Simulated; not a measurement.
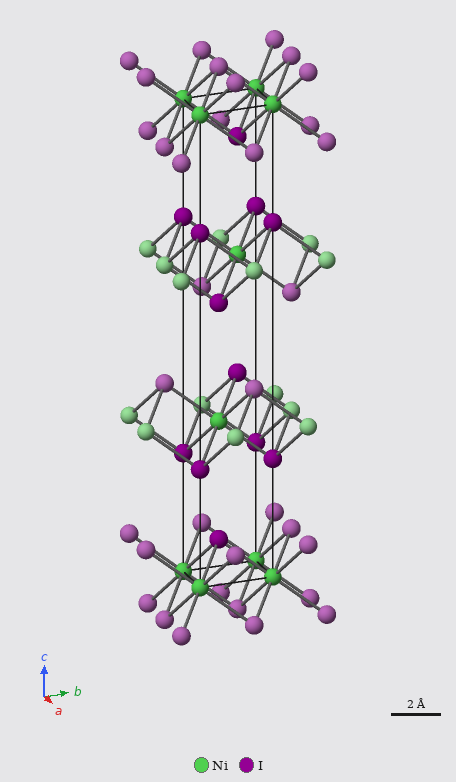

The structure (ball-and-stick view of the cell 3 times as large as that of the calculation, set on its symmetry axes, seen slightly off an axis; neighbours outside the cell are drawn fainter). Near neighbours in the crystal (not all of them lie inside the picture): Ni has 6 I at 2.78 Å; I has 3 Ni at 2.78 Å.

# Single-point calculation of NiI₂

- system: NiI₂ (R-3m, 3 atoms in the cell)
- method: DFT PBEsol, scalar-relativistic, plane waves, PAW; levels and slopes on a dense k mesh at the converged density, spin-polarised

The structure derives from an entry of the Crystallography Open Database. Figures and captions count atoms from 1; the log counts them from 0 in places.

Log
```
basis.fft_grid_basis auto: the FFT boxes are laid along the combinations [[1, 0, -1], [0, 1, -1], [0, 0, 1]] of the cell's own vectors, 3.892, 3.892 and 6.920 Å long. The dense box has 27×27×48 points. Along the cell's own vectors, as sized, it would have 48×48×48, 3.16 times as many. Of the 12 symmetry operations that the crystal satisfies within crystal.symmetry.tolerance (time reversal apart; of a slab, those that keep its plane) the dense box along the cell's own vectors carries 12, and the one as laid loses 8 of those. basis.fft_grid_basis: typed keeps the cell's own vectors: state it where this run's energies or levels are differenced outside the engine with another run's, or held beside a run that keeps those vectors.
Engine: dft, x86_64-unknown-linux-gnu
Pseudopotentials: kind: paw
Pseudopotential: Ni, paw, valence charge 18, recommended cutoff 420 eV (normal), Ni.paw
Pseudopotential: I, paw, valence charge 17, recommended cutoff 420 eV (normal), I.paw
Functional definition: PBEsol
  exchange = pbesol_x
  correlation = pbesol_c
Crystal: 3 atoms, lattice volume = 85.855 Å³
Basis set: ecut = 420 eV, 1713 PW (Γ), FFT grids on a1−a3, a2−a3, a3, exchange–correlation on 54×54×96 points (8 copies of the dense FFT grid, shifted against one another)
Bands: 33, of which v1, the nominal top of the filled ones, is band 26 counted from 1 (25 counted from 0)
Symmetry: 12 space group operations
Space group: R-3m (ITA 166), of the structure as read, at distance tolerance 4.4e-5 Å
Magnetic group: BNS 166.97 (UNI 1327), of the structure as read, at distance tolerance 4.4e-5 Å
k-points: 189 of 1728
Non-local potential: Ni, projectors of the file, l = 0: 3, l = 1: 2, l = 2: 3, l = 3: 1
Non-local potential: I, projectors of the file, l = 0: 2, l = 1: 2, l = 2: 2, l = 3: 2
PAW form: soft (Blöchl's): semilocal exchange-correlation on the pseudo side does not see the compensation charge
PAW frozen core: Ni, regenerated for the run's functional, and the local potential with it (the file was generated under x = pbe(κ = 0.804, μ = 0.2195149727645171), c = pbe(β = 0.06672455060314922))
PAW frozen core: I, regenerated for the run's functional, and the local potential with it (the file was generated under x = pbe(κ = 0.804, μ = 0.2195149727645171), c = pbe(β = 0.06672455060314922))
PAW one-centre angular grid: Ni, 590 points (default); XC on 64 Gauss nodes
PAW one-centre angular grid: I, 590 points (default); XC on 64 Gauss nodes
Initial density: superposition of atomic densities (chi_scale 0.1, normalization cell, long waves kept (reshape's long-wave potential 0.11 eV rms))
Starting moments: Σ|m| = 2 μB on 1 of 3 sites
Initial wavefunctions: pseudopotential atomic-orbital guess
Functional: x = pbesol(κ = 0.804, μ = 0.12345679012345678), c = pbesol(β = 0.046)
SCF iter   1: F=—  HF=-20669.374436 eV  |F-HF|=—  |Δ(HF+E_count)|=         —  Δρ=1.58e-1 (↑2.52e-2 ↓1.58e-1)  dr2=2.32e1  dr2_m=5.93e0  M=0.313 μB ∫|m|=0.317 μB  β_m=0.30  ethr=3.10e-3  ⟨swp⟩=7.8  Hψ=56753  notcnv=0  defer=27
Mixer restart at iter 1: flushing history
preconditioner: auto → Kerker (q_TF=auto, 2.510 Å⁻¹)  [metal: Δε(μ)=0.005 eV  Ē_g=9.321 eV  σ=0.050 eV  W_gap=0.06  n_scr=28 (ndim 8)  ℏωp=19.6 eV  f_vac=0.045  D(μ)=3.03/eV (n_scr^D=28)]
spin=Collinear: Kerker preconditioning applied to the charge; magnetization (m = ρ↑ − ρ↓) channel mixes plain (no charge-response kernel on spin).
SCF iter   2: F=—  HF=-20670.147171 eV  |F-HF|=—  |Δ(HF+E_count)|=   7.73e-1  Δρ=3.98e-2 (↑2.67e-2 ↓3.98e-2)  dr2=3.68e0  dr2_m=6.20e-1  M=1.295 μB ∫|m|=1.303 μB  β_m=0.34  ethr=3.10e-3  ⟨swp⟩=3.9  Hψ=30522  notcnv=0  defer=501
SCF iter   3: F=—  HF=-20669.904380 eV  |F-HF|=—  |Δ(HF+E_count)|=   2.43e-1  Δρ=3.80e-2 (↑1.17e-2 ↓3.80e-2)  dr2=3.21e0  dr2_m=3.75e-1  M=1.206 μB ∫|m|=1.223 μB  β_m=0.43  ethr=3.10e-3  ⟨swp⟩=2.5  Hψ=18180  notcnv=0  defer=548
SCF iter   4: F=—  HF=-20669.558531 eV  |F-HF|=—  |Δ(HF+E_count)|=   3.46e-1  Δρ=2.45e-2 (↑8.81e-3 ↓2.45e-2)  dr2=3.35e-1  dr2_m=1.86e-1  M=1.759 μB ∫|m|=1.789 μB  β_m=0.70  ethr=3.10e-3  ⟨swp⟩=3.1  Hψ=19775  notcnv=0  defer=557
SCF iter   5: F=—  HF=-20669.681043 eV  |F-HF|=—  |Δ(HF+E_count)|=   1.23e-1  Δρ=6.59e-3 (↑4.24e-3 ↓6.59e-3)  dr2=4.79e-2  dr2_m=1.87e-2  M=1.948 μB ∫|m|=1.993 μB  β_m=0.76  ethr=6.44e-4  ⟨swp⟩=2.6  Hψ=23760  notcnv=0  defer=611
SCF iter   6: F=—  HF=-20669.668522 eV  |F-HF|=—  |Δ(HF+E_count)|=         —  Δρ=3.66e-3 (↑1.69e-3 ↓3.66e-3)  dr2=2.23e-2  dr2_m=1.81e-3  M=1.960 μB ∫|m|=2.016 μB  β_m=0.76  ethr=9.22e-5  ⟨swp⟩=2.0  Hψ=17971  notcnv=0  defer=611
Mixer restart at iter 6: flushing history
SCF iter   7: F=—  HF=-20669.672933 eV  |F-HF|=—  |Δ(HF+E_count)|=   4.41e-3  Δρ=1.25e-3 (↑1.25e-3 ↓7.82e-4)  dr2=7.64e-3  dr2_m=1.61e-4  M=1.958 μB ∫|m|=2.016 μB  β_m=0.80  ethr=4.28e-5  ⟨swp⟩=2.0  Hψ=20548  notcnv=0  defer=651
SCF iter   8: F=—  HF=-20669.673934 eV  |F-HF|=—  |Δ(HF+E_count)|=   1.00e-3  Δρ=3.71e-3 (↑1.51e-3 ↓3.71e-3)  dr2=2.23e-2  dr2_m=1.09e-3  M=1.945 μB ∫|m|=2.004 μB  β_m=0.41  ethr=1.47e-5  ⟨swp⟩=2.0  Hψ=24805  notcnv=0  defer=616  recentre
SCF iter   9: F=—  HF=-20669.671274 eV  |F-HF|=—  |Δ(HF+E_count)|=   2.66e-3  Δρ=5.64e-4 (↑5.64e-4 ↓5.14e-4)  dr2=3.44e-3  dr2_m=2.15e-6  M=1.953 μB ∫|m|=2.012 μB  β_m=0.79  ethr=1.47e-5  ⟨swp⟩=2.0  Hψ=23998  notcnv=0  defer=651
SCF iter  10: F=—  HF=-20669.670948 eV  |F-HF|=—  |Δ(HF+E_count)|=   3.26e-4  Δρ=6.72e-4 (↑1.92e-4 ↓6.72e-4)  dr2=8.50e-4  dr2_m=7.28e-5  M=1.956 μB ∫|m|=2.015 μB  β_m=0.89  ethr=6.61e-6  ⟨swp⟩=2.0  Hψ=15193  notcnv=0  defer=652
SCF iter  11: F=—  HF=-20669.670970 eV  |F-HF|=—  |Δ(HF+E_count)|=   2.23e-5  Δρ=7.09e-5 (↑4.72e-5 ↓7.09e-5)  dr2=1.51e-5  dr2_m=4.83e-7  M=1.956 μB ∫|m|=2.015 μB  β_m=0.95  ethr=1.63e-6  ⟨swp⟩=2.0  Hψ=16246  notcnv=0  defer=659
SCF iter  12: F=—  HF=-20669.670976 eV  |F-HF|=—  |Δ(HF+E_count)|=   5.90e-6  Δρ=3.75e-5 (↑2.29e-5 ↓3.75e-5)  dr2=1.18e-6  dr2_m=5.61e-7  M=1.955 μB ∫|m|=2.014 μB  β_m=0.97  ethr=2.90e-8  ⟨swp⟩=2.0  Hψ=16671  notcnv=0  defer=659
SCF iter  13: F=—  HF=-20669.670978 eV  |F-HF|=—  |Δ(HF+E_count)|=   1.96e-6  Δρ=8.61e-6 (↑5.14e-6 ↓8.61e-6)  dr2=1.40e-7  dr2_m=1.64e-8  M=1.955 μB ∫|m|=2.014 μB  β_m=0.99  ethr=2.27e-9  ⟨swp⟩=2.0  Hψ=16639  notcnv=0  defer=659
SCF iter  14: F=—  HF=-20669.670978 eV  |F-HF|=—  |Δ(HF+E_count)|=   2.64e-7  Δρ=2.67e-6 (↑2.67e-6 ↓1.93e-6)  dr2=1.98e-8  dr2_m=1.41e-9  M=1.955 μB ∫|m|=2.014 μB  β_m=0.99  ethr=2.68e-10  ⟨swp⟩=2.0  Hψ=16711  notcnv=0  defer=659
SCF iter  15: F=—  HF=-20669.670978 eV  |F-HF|=—  |Δ(HF+E_count)|=   2.25e-8  Δρ=2.94e-6 (↑7.43e-7 ↓2.94e-6)  dr2=8.44e-9  dr2_m=1.91e-9  M=1.955 μB ∫|m|=2.014 μB  β_m=1.00  ethr=3.80e-11  ⟨swp⟩=2.9  Hψ=20759  notcnv=0  defer=659
SCF iter  16: F=—  HF=-20669.670978 eV  |F-HF|=—  |Δ(HF+E_count)|=   3.50e-9  Δρ=8.23e-7 (↑8.23e-7 ↓6.99e-7)  dr2=1.44e-9  dr2_m=6.86e-12  M=1.955 μB ∫|m|=2.014 μB  β_m=0.90  ethr=1.62e-11  ⟨swp⟩=3.0  Hψ=22067  notcnv=0  defer=659
SCF iter  17: F=—  HF=-20669.670978 eV  |F-HF|=—  |Δ(HF+E_count)|=  7.28e-12  Δρ=1.05e-6 (↑6.70e-7 ↓1.05e-6)  dr2=1.56e-9  dr2_m=3.66e-11  M=1.955 μB ∫|m|=2.014 μB  β_m=0.72  ethr=2.77e-12  ⟨swp⟩=2.0  Hψ=22318  notcnv=0  defer=659
SCF iter  18: F=—  HF=-20669.670978 eV  |F-HF|=—  |Δ(HF+E_count)|=  3.42e-10  Δρ=2.02e-7 (↑2.02e-7 ↓9.54e-8)  dr2=5.23e-11  dr2_m=5.76e-12  M=1.955 μB ∫|m|=2.014 μB  β_m=0.86  ethr=2.77e-12  ⟨swp⟩=2.0  Hψ=15025  notcnv=0  defer=659
SCF iter  19: F=—  HF=-20669.670978 eV  |F-HF|=—  |Δ(HF+E_count)|=  1.09e-11  Δρ=1.27e-7 (↑6.64e-8 ↓1.27e-7)  dr2=2.56e-11  dr2_m=1.03e-12  M=1.955 μB ∫|m|=2.014 μB  β_m=0.93  ethr=1.00e-12  ⟨swp⟩=1.0  Hψ=12474  notcnv=0  defer=659
SCF iter  20: F=-20669.670978 eV  HF=-20669.670978 eV  |F-HF|=1.46e-11  |Δ(HF+E_count)|=  3.64e-12  Δρ=1.66e-8 (↑1.66e-8 ↓1.31e-8)  dr2=1.15e-12  dr2_m=2.34e-14  M=1.955 μB ∫|m|=2.014 μB  ethr=1.00e-12  ⟨swp⟩=12.5  Hψ=74430  notcnv=0
SCF 1 converged in 20 iterations: F = -20669.670978 eV  dr2 = 1.15e-12
  greatest PAW one-centre occupation: 1.002 electrons in one spin orbital (limit 2), on the Ni atom at site 0 (counted from 0), in its partial waves of l = 1
```

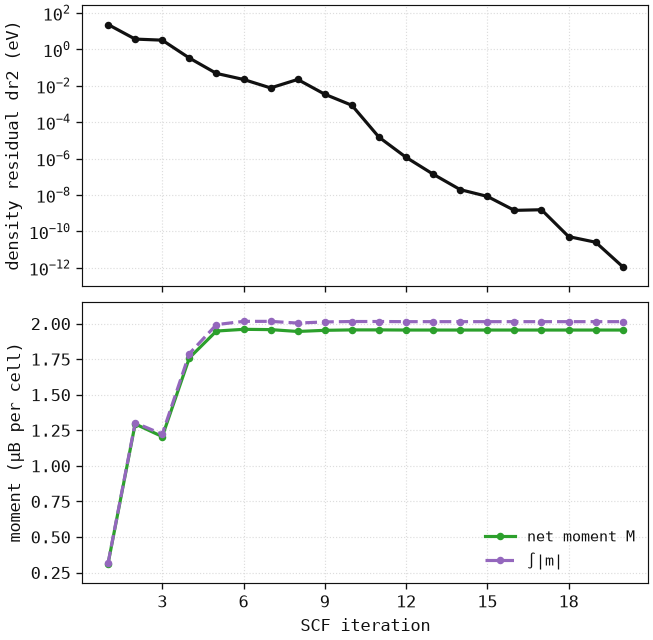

Convergence of the self-consistent field: density residual dr2 and magnetic moment against the SCF iteration. The residual comes down, with one marked jump up, by a factor of about 3, at step 8. The net moment goes from 0.3 to 2.0 μB per cell.

```
NSCF: frozen V_eff on 580 k-points
SCF converged after 20 iterations
Magnetization: 1.9552 μB (26.9776 up, 25.0224 down)
Absolute magnetization: 2.0153 μB (∫|ρ↑−ρ↓|, with the PAW one-centre terms)
Spin contamination: 0.0055 ħ² per cell (⟨S²⟩ above its minimum at these occupations)
Per-site moments (μB) at R_I (Å): [(1.254291264559803, 1.1465914209847459), (0.22749054973307792, 1.1465914209847459), (0.22749054973307734, 1.1465914209847459)]
Free energy (F): -20669.670978 eV
Harris-Foulkes:  -20669.670978 eV  (|F-HF|=1.46e-11)
Internal energy: -20669.669957 eV  (E = F + TS)
E sigma→0 (E₀):  -20669.670468 eV
Entropy (-TS):   -0.001022 eV (-0.341 meV/atom)
Fermi energy:    8.365771 eV
--- Per-component energies (eV) ---
  E_band       = -1148.989179
  E_kinetic    = 657.011740
  E_local      = -9019.970926  (includes V_loc(G=0)·N_el)
  E_nonlocal   = 467.261523
  E_hartree    = 4237.869375
  E_xc         = -335.349592
  E_vxc        = -361.612643  (∫ρ·V_xc dr)
  E_paw        = -11073.840098  (= ΣΔE_a)
  E_vpaw       = -1367.418103  (= ΣTr[D̂ρ^β])
  E_aug_tail   = 0.000515  (compensation charges beyond the density's cutoff)
  E_ewald      = -5603.674066
  E_core_change = 1.021573  (= ΣΔE_core)
  E_smearing   = -0.001022  (= −TS)
  E_closure    = -0.000000  (closes the sum)
  Σ components = -20669.670978   (vs F -20669.670978, Δ=0.00e0)
--- Forces (eV/Å), atoms counted from 1 ---
  atom   1  Ni     0.00000000     0.00000000    -0.00000000
  atom   2  I      0.00000000    -0.00000000     1.02851729
  atom   3  I      0.00000000     0.00000000    -1.02851729
  max |Σ_I F_I| component: 2.22e-16 eV/Å
--- Stress (GPa, compression-positive) ---
       -2.553320       0.000000       0.000000
        0.000000      -2.553320       0.000000
        0.000000       0.000000      -5.019962
  P = ⅓ Tr σ = -3.3755 GPa (-33.755 kbar)
--- Band table (eV; the first three rows and the last of 378) ---
  k-point 0 ↑: bands = ["-95.2777", "-55.9033", "-55.7704", "-55.7704", "-36.6031", "-36.6031", "-36.6030", "-36.6030", "-36.5964", "-36.5964", "-36.5954", "-36.5951", "-36.5951", "-36.5946", "-5.3987", "-4.4123", "2.9219", "4.9561", "4.9561", "6.2607", "6.2607", "6.4036", "7.5027", "7.6861", "7.6861", "8.2716", "8.2716", "11.6871", "12.7320", "14.6898", "14.6898", "16.4585", "16.8952"]
  k-point 1 ↑: bands = ["-95.2777", "-55.9033", "-55.7704", "-55.7704", "-36.6031", "-36.6030", "-36.6029", "-36.6029", "-36.5965", "-36.5964", "-36.5953", "-36.5952", "-36.5951", "-36.5946", "-5.3446", "-4.3855", "3.0014", "4.9060", "4.9562", "6.1872", "6.2404", "6.3767", "7.3065", "7.4309", "7.6334", "8.0500", "8.2023", "12.0608", "13.1142", "14.3233", "14.8827", "16.2983", "16.6550"]
  k-point 2 ↑: bands = ["-95.2777", "-55.9033", "-55.7705", "-55.7704", "-36.6030", "-36.6030", "-36.6025", "-36.6025", "-36.5965", "-36.5964", "-36.5954", "-36.5952", "-36.5950", "-36.5944", "-5.1888", "-4.3124", "3.2306", "4.7630", "4.9533", "5.7376", "6.1932", "6.3226", "6.8086", "6.9674", "7.4693", "7.8441", "8.0543", "12.5766", "13.4510", "14.5090", "15.3607", "15.6116", "16.6884"]
  k-point 188 ↓: bands = ["-93.7421", "-54.3504", "-54.2990", "-54.2990", "-36.5535", "-36.5535", "-36.5535", "-36.5535", "-36.5474", "-36.5474", "-36.5472", "-36.5472", "-36.5454", "-36.5453", "-4.8878", "-4.5739", "4.3873", "5.5637", "6.1716", "6.1716", "7.1698", "7.1698", "7.2603", "7.7174", "7.7174", "9.3483", "9.3483", "13.1574", "13.3881", "15.1381", "15.1381", "16.2043", "16.9779"]
--- Löwdin populations: 3 sites ---
  site symbol       q [e]    m [muB]
     0     Ni     17.3563     1.1958
     1      I     17.2008     0.3839
     2      I     17.2008     0.3839
  spilling = 0.004657 (of n_electrons = 52.000000)
--- Fermi surface from the table of eigenstates, both spin states counted (twice the sheets' area in a run without spin) ---
  How far the three rows differ hints at the mesh's error and does not bound it.
  reading                E - E_F (eV)   area (Å⁻²)  resistivity times mean free path along x, y, z (Ω·m²), under one mean free path over the surface
  by tetrahedra               -0.0020        1.947  1.4498e-14  1.4498e-14  1.8836e-14
  by the states' slopes       -0.0063        2.691  1.0575e-14  1.0575e-14  1.3347e-14
  on every second point        0.0108        1.236  2.3010e-14  2.3010e-14  2.9081e-14
```

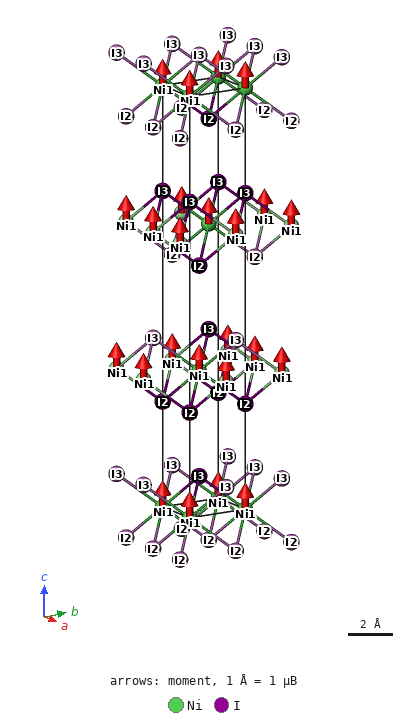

Magnetic moments of the sites as red arrows (ball-and-stick view of the cell 3 times as large as that of the calculation, set on its symmetry axes, seen slightly off an axis; neighbours outside the cell are drawn fainter; atoms are numbered from 1 in the order of the input); small moments hardly show. The run is collinear, so the axis drawn is arbitrary. Site moments: Ni1 (1.25 μB); I2, I3 (0.23 μB). They are counted near the atoms and needn't add up to the moment of the cell.

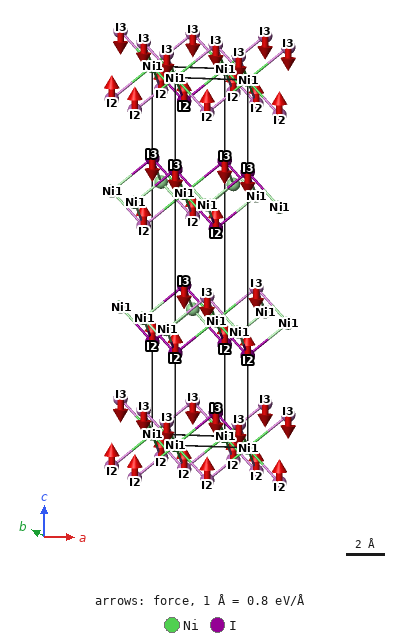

Forces on the atoms as red arrows (ball-and-stick view of the cell 3 times as large as that of the calculation, set on its symmetry axes, seen slightly off an axis; neighbours outside the cell are drawn fainter; atoms are numbered from 1 in the order of the input). The largest act on I2, I3 (1.03 eV/Å). The geometry is not a stationary point of this energy.

The run was set up as follows.

Input
```yaml
crystal:
  lattice:
    - [1.946, 1.12352362, 6.54466667]
    - [-1.946, 1.12352362, 6.54466667]
    - [0.0, -2.24704725, 6.54466667]
  atoms:
    - { symbol: Ni, position: [0.0, 0.0, 0.0], spin: 2.0 }
    - { symbol: I, position: [0.25, 0.25, 0.25] }
    - { symbol: I, position: [0.75, 0.75, 0.75] }
basis:
  ecutwfc: 420
kpoints:
  mp_grid: { grid: [12, 12, 12] }
hamiltonian:
  xc: pbesol
scf:
  occupations: { method: gaussian, width: 0.05 }
output:
  forces: true
  eigenvalues: true
  eigenstates:
    nscf_kmesh: { grid: [18, 18, 18] }
    top_band: c6
    de_dk: true
    localisation: true
  stress: true
  populations: true
checkpoint:
  write: ck
  compress: false
  write_wavefunctions: false
  write_every: 100000
magnetization:
  spin_polarized: true
```

Run as:
```bash
dft run input.yaml --threads 1 --pin off --max-ram 3072MiB --backend cpu --events-out ev --progress --plain --runs-dir out
```

Summary

- outcome: converged
- space group (tolerance 0.01 Å): R-3m (166)
- electrons treated: 52
- free energy: −20669.6710 eV
- Fermi energy: 8.366 eV
- net moment of the cell: 1.96 μB
- integrated absolute moment: 2.02 μB
- pressure: −3.38 GPa
- largest force (length of the vector): 1.029 eV/Å
- hardware: 1 thread of Intel Xeon (Granite Rapids), 128 GiB of memory available, shared host
- wall time: 1.9 min
- peak memory: 1.5 GiB
